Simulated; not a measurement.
# BPH (sextet): from Hartree-Fock to the top rungs, def2-QZVPP

Aim: climb from Hartree-Fock through coupled cluster for BPH (sextet) at one geometry and basis, and see what each rung misses.

Program: an electronic-structure code, Gaussian basis. Level of theory: def2-QZVPP, core rule «outside noble gas», up to 6 orbitals frozen. These are calculated values, not measurements.

Plan: UHF; ROHF; CCSD(T) on UHF.

### Step 1. The system

The geometry is a PBE0/def2-TZVP stationary point (not a proven minimum) of the parent state, kept for this charge and spin.

3 atoms, charge 0, spin multiplicity 6.

Atoms are counted from 1 here; the program's logs count them from 0.

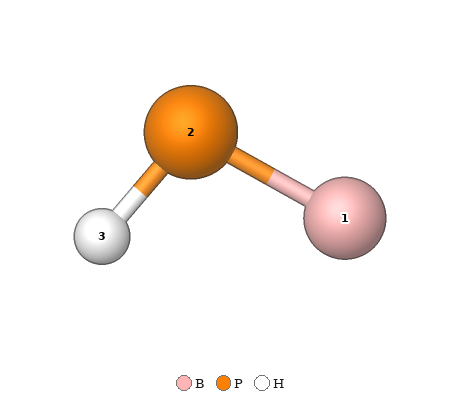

The geometry (boron pink, phosphorus orange, hydrogen white); atoms are numbered from 1 in the order of the file.

In the tables R marks a restricted open-shell determinant and U an unrestricted one; energies count from the table's Hartree-Fock row.

### Step 2. UHF

Contents of in.yaml:

```yaml
crystal:
  periodic: [false, false, false]
  atoms:
    - {symbol: B, position_ang: [0.000000, 0.086612, 1.392821]}
    - {symbol: P, position_ang: [0.000000, -0.072913, -0.458159]}
    - {symbol: H, position_ang: [0.000000, 1.311623, -0.860062]}
basis:
  gaussian: {orbitals: "def2-QZVPP.json"}
magnetization: {spin_polarized: true, initial_magnetization: 5}
hamiltonian: {xc: hf}
output: {orbitals: {seedname: orbitals}}
```

Command:

```console
$ dft run in.yaml --threads 1 --pin off --events-out ev --progress --plain --max-ram 2393MiB
```

Log:

```text
Functional definition: HF
  name "HF"
  cite "Fock, Z. Phys. 61, 126 (1930) doi:10.1007/BF01340294"
  parent pbe
  exchange = exact_x
  correlation = 0
755 factors; their error is unknown
mean field evaluation 1: about -9949.8213 eV, gradient 1.3e1 eV
mean field evaluation 2: about -9951.6984 eV, gradient 6.1e0 eV
mean field evaluation 4: about -9952.4853 eV, gradient 1.5e0 eV
mean field evaluation 8: about -9952.6271 eV, gradient 1.2e-1 eV
mean field evaluation 16: about -9949.8934 eV, gradient 1.3e1 eV
mean field -9952.70034357 eV, -365.7549914435 hartree, gradient 1.3e-5 eV, S^2 8.760608; 0 other end points of the search recorded, 0 dependent functions left out
reference -9952.70034357 eV, -365.7549914435 hartree; 13, 8 occupied and 144, 149 virtual orbitals, 755 factors
Total energy: -9952.70034357 eV, -365.7549914435 hartree
```

Run time: 2.3 s. Hardware: 1 thread of Arm Neoverse V1, shared host.

From the report: ⟨S²⟩ of the determinant 8.761 (pure sextet: 8.75).

### Step 3. ROHF

in.yaml: that of step 2 with these lines changed.

```diff
@@ -8,3 +8,3 @@
   gaussian: {orbitals: "def2-QZVPP.json"}
-magnetization: {spin_polarized: true, initial_magnetization: 5}
+magnetization: {spin_polarized: false, initial_magnetization: 5}
 hamiltonian: {xc: hf}
```

Same command.

Log:

```text
Functional definition: HF
  name "HF"
  cite "Fock, Z. Phys. 61, 126 (1930) doi:10.1007/BF01340294"
  parent pbe
  exchange = exact_x
  correlation = 0
755 factors; their error is unknown
mean field evaluation 1: about -9948.9655 eV, gradient 1.6e1 eV
mean field evaluation 2: about -9951.3622 eV, gradient 1.0e1 eV
mean field evaluation 4: about -9952.4643 eV, gradient 1.6e0 eV
mean field evaluation 8: about -9952.5171 eV, gradient 1.4e-1 eV
mean field evaluation 16: about -9917.5430 eV, gradient 1.0e2 eV
mean field -9952.58993687 eV, -365.7509340722 hartree, gradient 1.8e-5 eV, S^2 8.750000; 0 other end points of the search recorded, 0 dependent functions left out
reference -9952.58993687 eV, -365.7509340722 hartree; 13, 8 occupied and 144, 149 virtual orbitals, 755 factors
Total energy: -9952.58993687 eV, -365.7509340722 hartree
```

It took 2 s on 1 thread of Arm Neoverse V1, shared host.

### Step 4. CCSD(T) on UHF

in.yaml: that of step 3 with these lines changed.

```diff
@@ -8,4 +8,3 @@
   gaussian: {orbitals: "def2-QZVPP.json"}
-magnetization: {spin_polarized: false, initial_magnetization: 5}
-hamiltonian: {xc: hf}
-output: {orbitals: {seedname: orbitals}}
+magnetization: {spin_polarized: true, initial_magnetization: 5}
+correlation: {method: ccsd_t, electrons: outside_noble_gas}
```

Command:

```console
$ dft run in.yaml --threads 4 --pin off --events-out ev --progress --plain --max-ram 9574MiB
```

Log:

```text
Functional definition: HF
  name "HF"
  cite "Fock, Z. Phys. 61, 126 (1930) doi:10.1007/BF01340294"
  parent pbe
  exchange = exact_x
  correlation = 0
940 factors; integrals over basis functions are off by at most 1.1e-3 eV
mean field evaluation 1: about -9949.8875 eV, gradient 1.3e1 eV
mean field evaluation 2: about -9949.8938 eV, gradient 1.3e1 eV
mean field evaluation 4: about -9952.2771 eV, gradient 3.3e0 eV
mean field evaluation 8: about -9952.6928 eV, gradient 3.3e-1 eV
mean field evaluation 16: about -9952.7004 eV, gradient 2.8e-6 eV
mean field evaluation 32: about -9950.1587 eV, gradient 4.3e-1 eV
mean field evaluation 64: about -9949.7886 eV, gradient 2.8e-4 eV
mean field evaluation 96: about -9950.1766 eV, gradient 2.4e-2 eV
mean field -9952.70040257 eV, -365.7549936117 hartree, gradient 2.8e-6 eV, S^2 8.760608; 2 other end points of the search recorded, 0 dependent functions left out
determinant -9952.70040257 eV, -365.7549936117 hartree, with singles and doubles -9957.69418989 eV, -365.9385119107 hartree
determinant -9950.17667692 eV, -365.6622484047 hartree, with singles and doubles -9955.28477757 eV, -365.8499676414 hartree
determinant -9949.78861133 eV, -365.6479872573 hartree, with singles and doubles -9955.03015489 eV, -365.8406104304 hartree
6 core orbitals not correlated: weight in the atoms' cores, before any rotation towards them, 1.000 or more for the frozen orbitals, at most 0.000 for the correlated occupied ones
reference -9952.70040257 eV, -365.7549936117 hartree; 7, 2 occupied and 144, 149 virtual orbitals, 940 factors
second order -4.15850498 eV of doubles, -0.00000000 eV of singles
cycle   1  -4.87462707 eV  change   -5.2e-1 eV  update   2.2e-2
cycle   2  -4.89655933 eV  change   -2.2e-2 eV  update   6.6e-3
cycle   3  -4.90082083 eV  change   -4.3e-3 eV  update   3.0e-3
cycle   4  -4.90279736 eV  change   -2.0e-3 eV  update   1.6e-3
cycle   5  -4.90341543 eV  change   -6.2e-4 eV  update   9.7e-4
cycle   6  -4.90382925 eV  change   -4.1e-4 eV  update   5.6e-4
cycle   7  -4.90393603 eV  change   -1.1e-4 eV  update   2.3e-4
cycle   8  -4.90388464 eV  change    5.1e-5 eV  update   1.0e-4
cycle   9  -4.90386240 eV  change    2.2e-5 eV  update   3.8e-5
cycle  10  -4.90386426 eV  change   -1.9e-6 eV  update   1.6e-5
cycle  11  -4.90386089 eV  change    3.4e-6 eV  update   8.5e-6
perturbative correction -0.21578087 eV, -0.0079298007 hartree
Total energy: -9957.82004433 eV, -365.9431369762 hartree
```

Wall time 10 s (4 threads of Arm Neoverse V1, shared host); peak memory 1.6 GiB.

From the report: ⟨S²⟩ of the determinant 8.761 (pure sextet: 8.75); correlation -5.1196 eV; T1 0.023; largest double amplitude 0.04.

### Step 5. The ladder

No level here is safe as a reference; UCCSD(T) serves as a yardstick only. Rows without a time come out of other runs: HF, MP2 and CCSD of CCSD(T), CCSDT of CCSDT(Q).

```tsv
method	energy from the lowest ROHF (meV)	from UCCSD(T) (meV)	time
ROHF	0.0	+5230.1	
UHF	-110.5	+5119.6	
UMP2	-4269.0	+961.1	
UCCSD	-5014.3	+215.8	
UCCSD(T)	-5230.1	0	10 s
```

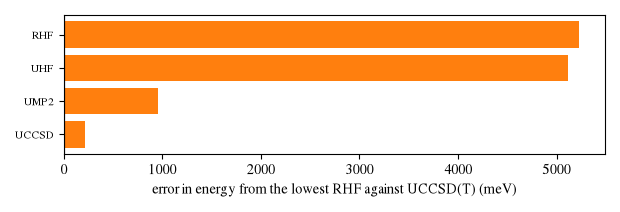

Deviations from UCCSD(T), method by method.

### Step 6. Outcome

| quantity | value |
| --- | --- |
| UCCSD(T) from the ROHF energy | -5.2301 eV |
| UMP2 from UCCSD(T) | +961.1 meV |
